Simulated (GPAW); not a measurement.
# A spectrum of CsBr on a coarse and a fine mesh

CsBr (space group Pm3̄m, No. 221), with a = 4.286 Å. Two runs with PBE in GPAW differ in the mesh of k-points. The plot shows ε₂, with Lorentzian lines of 0.30 eV full width. The finer run also keeps more bands (69 against 46), which lie too high to show in the plot.

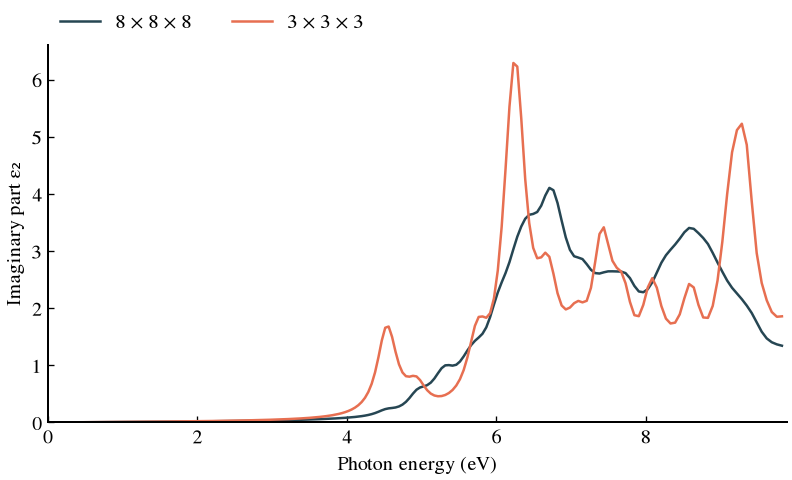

The two curves differ by up to 52 % of the tallest peak. The coarse mesh has peaks at 4.5, 6.3 and 9.3 eV where the fine one gives less than two thirds of the height. With few points each transition shows as a line of its own, so such peaks belong largely to the sampling, not to the crystal.

Values given without a source come from calculations.

Wall times in the study that this comes from, which may hold more runs than are used here (GPAW, PBE, CsBr, 2 atoms, cutoff 500 eV), all on 1 thread of Arm Neoverse V1, shared host:

| run | k-mesh | local-field cutoff | wall time |
| --- | --- | --- | --- |
| SCF | 5×5×5 | – | 4.6 s |
| states at fixed density | 8×8×8 | – | 3.1 min |
| dielectric function | 8×8×8 | 60 eV | 15 s |
| states at fixed density | 3×3×3 | – | 11 s |
| dielectric function | 3×3×3 | 60 eV | 4.1 s |

Each time is that of one step. Some steps read the files of earlier runs, which need not all be listed here.
